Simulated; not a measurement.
Run report: CHCl₃, single-point calculation

CHCl₃ (molecule in a box, 5 atoms in the cell), computed with DFT PBE+D3(BJ), scalar-relativistic, plane waves, PAW, no spin polarisation.

The structure derives from an entry of the Crystallography Open Database. It belongs to a series of runs on one base structure; here: the molecular layer at its places in the relaxed adsorbed structure. Figures and captions count atoms from 1; the log counts them from 0 in places.

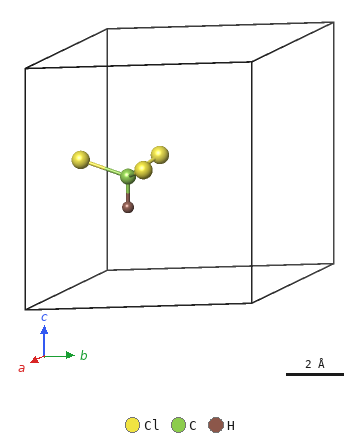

*The structure as given in the input (ball-and-stick view of the cell of the calculation, with the vacuum cut short, seen slightly off an axis). An atom can appear more than once, as a periodic image.*

Near neighbours in the periodic cell (some may lie outside the picture): Cl has 1 C at 1.78 Å; C has 3 Cl at 1.78 Å and 1 H at 1.10 Å; H has 1 C at 1.10 Å.

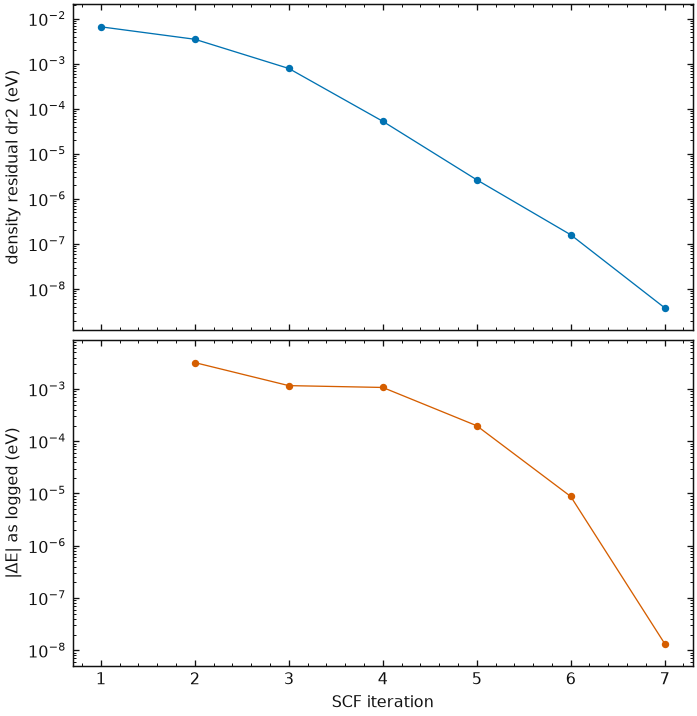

*Convergence of the self-consistent field: density residual dr2 and size of the energy change against the SCF iteration.*

The residual falls at every step.

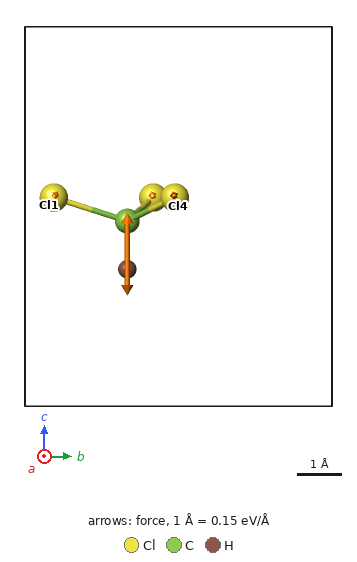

*Forces on the atoms as orange arrows (ball-and-stick view of the cell of the calculation, with the vacuum cut short, along the a axis; atoms are numbered from 1 in the order of the input).*

The largest act on C2 (0.25 eV/Å); H5 (0.19 eV/Å). The geometry is not a stationary point of this energy.

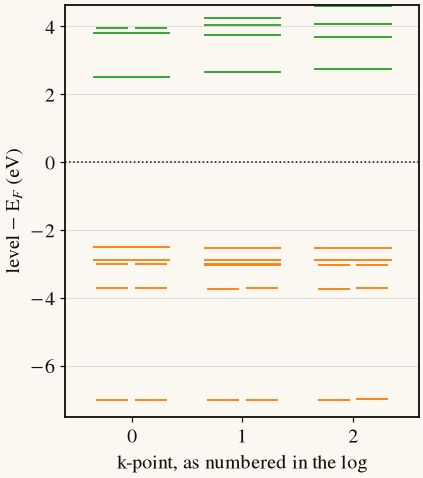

*Kohn–Sham levels near the Fermi level (dotted) at the few k-points that the log prints; levels within 0.02 eV of each other stand side by side.*

Among these points the highest filled and lowest empty levels are 5.03 eV apart, which is the gap on the mesh.

These pictures come from the run below.

**Input file**
```yaml
crystal:
  lattice:
    - [8.0601468051, 0.0, 0.0]
    - [-4.0300734025, 6.9802918914, 0.0]
    - [0.0, 0.0, 23.8152764426]
  atoms:
    - { symbol: Cl, position: [0.5821551925, 0.0940292331, 0.6580324849] }
    - { symbol: C, position: [0.6666666667, 0.3333333333, 0.635623357] }
    - { symbol: Cl, position: [0.5118740407, 0.4178448075, 0.6580324849] }
    - { symbol: Cl, position: [0.9059707669, 0.4881259593, 0.6580324849] }
    - { symbol: H, position: [0.6666666667, 0.3333333333, 0.5895712983] }
basis:
  ecutwfc: 420
kpoints:
  mp_grid: { grid: [3, 3, 1] }
hamiltonian:
  xc: pbe
  dispersion: d3bj
scf:
  occupations: { method: gaussian, width: 0.1 }
output:
  forces: true
  eigenvalues: true
  write_density: true
  volumetric_format: npy
efield:
  axis: 3
  dipole_correction: true
  ramp_width: 0.04
```

Launched with:
```bash
dft run input.yaml --threads 4 --pin off --max-ram 12288MiB --backend cpu --events-out ev --progress --plain --runs-dir out
```

**What the program printed**
```
Engine: dft, x86_64-unknown-linux-gnu
Pseudopotentials: kind: paw
Pseudopotential: Cl, paw, valence charge 7, recommended cutoff 420 eV (normal), Cl.paw
Pseudopotential: C, paw, valence charge 4, recommended cutoff 420 eV (normal), C.paw
Pseudopotential: H, paw, valence charge 1, recommended cutoff 420 eV (normal), H.paw
Functional definition: PBE
  parameter kappa = 0.804
  parameter beta = 0.06672455060314922
  exchange = pbe_x(kappa = kappa, mu = beta*pi^2/3)
  correlation = pbe_c(beta = beta)
Crystal: 5 atoms, lattice volume = 1339.899 Å³
Basis set: ecut = 420 eV, 26197 PW (Γ), exchange–correlation on 108×108×320 points (8 copies of the dense FFT grid, shifted against one another)
Bands: 18, of which v1, the nominal top of the filled ones, is band 13 counted from 1 (12 counted from 0)
Symmetry: 3 space group operations
Space group: P3 (ITA 143), of the structure as read, at distance tolerance 1.1e-4 Å
k-points: 3 of 9 (time reversal used)
Non-local potential: Cl, projectors of the file, l = 0: 2, l = 1: 2, l = 2: 2
Non-local potential: C, projectors of the file, l = 0: 2, l = 1: 2, l = 2: 1
Non-local potential: H, projectors of the file, l = 0: 2, l = 1: 1
PAW form: soft (Blöchl's): semilocal exchange-correlation on the pseudo side does not see the compensation charge
PAW one-centre angular grid: Cl, 110 points (default); XC on 64 Gauss nodes
PAW one-centre angular grid: C, 110 points (default); XC on 64 Gauss nodes
PAW one-centre angular grid: H, 110 points (default); XC on 64 Gauss nodes
Initial density: superposition of atomic densities (neutral atoms: chi_scale 0, normalization atom), corrected by the library's trained network
Initial wavefunctions: pseudopotential atomic-orbital guess
Functional: x = pbe(κ = 0.804, μ = 0.2195149727645171), c = pbe(β = 0.06672455060314922)
SCF iter   1: F=—  HF=-3506.461134 eV  |F-HF|=—  |Δ(HF+E_count)|=         —  Δρ=4.62e-4  dr2=6.57e-3  ethr=1.77e-3  p=-0.096 e·Å  D=-1.30e-2 V/Å  ΔV_dip=0.31 eV  dr2_dipole=1.04e-3  V_vac-E_F(+/−)=5.14/4.83 eV  ⟨swp⟩=7.0  Hψ=349  notcnv=0
efield: sawtooth ramp at fractional position 0.1038 (placed from the atoms, in the widest stretch of the axis that holds none; the zero of the levels goes with the place), width 0.0400; the density the first Hamiltonian is built on has a dipole p = -0.096 e·Å; the dipole correction subtracts the counter field D = -1.30e-2 V/Å, which shifts the + side's vacuum level by +0.31 eV against the − side's; the planar-averaged density in the ramp window peaks in size at 1.1e-7 e/Å³
preconditioner: auto → Resta (q_TF=auto, 1.414 Å⁻¹)  ε∞=1.2  [insulator: Δε(μ)=5.034 eV  Ē_g=9.129 eV  σ=0.100 eV  W_gap=1.00  n_scr=64 (ndim 8)  ℏωp=4.5 eV  f_vac=0.862  D(μ)=0.00/eV (n_scr^D=0)  ε∞_Penn≈1.2  vacuum switching on, ρ_ref=6.0e-3 e/Å³]
SCF iter   2: F=—  HF=-3506.464337 eV  |F-HF|=—  |Δ(HF+E_count)|=   3.20e-3  Δρ=4.11e-4  dr2=3.48e-3  ethr=2.53e-5  p=-0.154 e·Å  D=-2.08e-2 V/Å  ΔV_dip=0.49 eV  dr2_dipole=7.12e-5  V_vac-E_F(+/−)=5.21/4.71 eV  ⟨swp⟩=2.0  Hψ=115  notcnv=0  defer=3
SCF iter   3: F=—  HF=-3506.465499 eV  |F-HF|=—  |Δ(HF+E_count)|=   1.16e-3  Δρ=1.84e-4  dr2=7.83e-4  ethr=1.34e-5  p=-0.168 e·Å  D=-2.27e-2 V/Å  ΔV_dip=0.54 eV  dr2_dipole=4.98e-5  V_vac-E_F(+/−)=5.21/4.67 eV  ⟨swp⟩=2.0  Hψ=86  notcnv=0  defer=3
SCF iter   4: F=—  HF=-3506.466565 eV  |F-HF|=—  |Δ(HF+E_count)|=   1.07e-3  Δρ=6.19e-5  dr2=5.27e-5  ethr=3.01e-6  p=-0.186 e·Å  D=-2.51e-2 V/Å  ΔV_dip=0.60 eV  dr2_dipole=1.14e-6  V_vac-E_F(+/−)=5.23/4.63 eV  ⟨swp⟩=2.3  Hψ=82  notcnv=0  defer=3
SCF iter   5: F=—  HF=-3506.466763 eV  |F-HF|=—  |Δ(HF+E_count)|=   1.98e-4  Δρ=1.06e-5  dr2=2.65e-6  ethr=2.03e-7  p=-0.189 e·Å  D=-2.56e-2 V/Å  ΔV_dip=0.61 eV  dr2_dipole=9.36e-10  V_vac-E_F(+/−)=5.24/4.63 eV  ⟨swp⟩=2.0  Hψ=84  notcnv=0  defer=3
SCF iter   6: F=—  HF=-3506.466771 eV  |F-HF|=—  |Δ(HF+E_count)|=   8.78e-6  Δρ=3.02e-6  dr2=1.60e-7  ethr=1.02e-8  p=-0.190 e·Å  D=-2.56e-2 V/Å  ΔV_dip=0.61 eV  dr2_dipole=1.20e-11  V_vac-E_F(+/−)=5.24/4.63 eV  ⟨swp⟩=2.0  Hψ=78  notcnv=0  defer=3
SCF iter   7: F=-3506.466772 eV  HF=-3506.466772 eV  |F-HF|=3.63e-8  |Δ(HF+E_count)|=   1.34e-8  Δρ=6.95e-7  dr2=3.83e-9  ethr=3.85e-10  p=-0.190 e·Å  D=-2.56e-2 V/Å  ΔV_dip=0.61 eV  dr2_dipole=7.49e-11  V_vac-E_F(+/−)=5.24/4.63 eV  ⟨swp⟩=14.7  Hψ=314  notcnv=0
SCF 1 converged in 7 iterations: F = -3506.466772 eV  dr2 = 3.83e-9
  greatest PAW one-centre occupation: 0.910 electrons in one spin orbital (limit 2), on the Cl atom at site 3 (counted from 0), in its partial waves of l = 0
SCF converged after 7 iterations
Free energy (F): -3506.466772 eV
Harris-Foulkes:  -3506.466772 eV  (|F-HF|=3.63e-8)
Internal energy: -3506.466772 eV  (E = F + TS)
E sigma→0 (E₀):  -3506.466772 eV
Fermi energy:    -4.352618 eV
Dipole field:    D = -0.025621 V/Å  (p = -0.189718 e·Å, saw-weighted, corrected)
Work function:   Φ+ = 5.2369 eV   Φ− = 4.6267 eV
Levels:          The Fermi level and band energies are counted from a zero that moves with the ramp; work functions are not
--- Per-component energies (eV) ---
  E_band       = -319.620937
  E_kinetic    = 581.826797
  E_local      = -5541.613672  (includes V_loc(G=0)·N_el)
  E_nonlocal   = 113.895840
  E_hartree    = 2477.851604
  E_xc         = -375.272258
  E_vxc        = -432.916070  (∫ρ·V_xc dr)
  E_paw        = -2076.813815  (= ΣΔE_a)
  E_vpaw       = 3.032226  (= ΣTr[D̂ρ^β])
  E_aug_tail   = -0.001088  (compensation charges beyond the density's cutoff)
  E_efield     = 0.002430  (sawtooth field / dipole correction)
  E_vefield    = 0.451445  (∫n·V_field dr)
  E_ewald      = 1313.823919
  E_disp       = -0.166529  (pairwise vdW)
  E_smearing   = -0.000000  (= −TS)
  E_closure    = 0.000000  (closes the sum)
  Σ components = -3506.466772   (vs F -3506.466772, Δ=0.00e0)
--- Forces (eV/Å), atoms counted from 1 ---
  atom   1  Cl    -0.00040522     0.01374839     0.02047182
  atom   2  C      0.00000000    -0.00000000    -0.25473567
  atom   3  Cl     0.01210907    -0.00652327     0.02047182
  atom   4  Cl    -0.01170385    -0.00722512     0.02047182
  atom   5  H     -0.00000000    -0.00000000     0.19330414
  max |Σ_I F_I| component: 1.61e-5 eV/Å
--- Band table (eV) ---
  k-point 0: bands = ["-23.1405", "-20.5884", "-20.5884", "-15.6836", "-12.0416", "-11.3605", "-11.3605", "-8.0789", "-8.0789", "-7.3642", "-7.3642", "-7.2503", "-6.8672", "-1.8380", "-0.5424", "-0.4172", "-0.4172", "0.3398"]
  k-point 1: bands = ["-23.1402", "-20.5898", "-20.5885", "-15.6794", "-12.0357", "-11.3686", "-11.3566", "-8.0873", "-8.0751", "-7.3937", "-7.3710", "-7.2432", "-6.8813", "-1.6893", "-0.6077", "-0.3282", "-0.1208", "0.6561"]
  k-point 2: bands = ["-23.1400", "-20.5904", "-20.5886", "-15.6774", "-12.0327", "-11.3736", "-11.3539", "-8.0901", "-8.0747", "-7.3951", "-7.3870", "-7.2397", "-6.8890", "-1.5995", "-0.6756", "-0.2779", "0.2375", "0.7303"]
```

**Results in brief**

| quantity | value |
| --- | --- |
| outcome | converged |
| electrons treated | 26 |
| free energy | −3506.4668 eV |
| Fermi energy | −4.353 eV |
| gap on the k-point mesh | 5.03 eV |
| largest force (length of the vector) | 0.255 eV/Å |
| hardware | 4 threads of Intel Xeon @ 2.50GHz (Skylake/Cascade Lake), 16 GiB of memory available, shared host |
| wall time | 3.5 s (CPU time 13 s) |
| peak memory | 1.1 GiB |
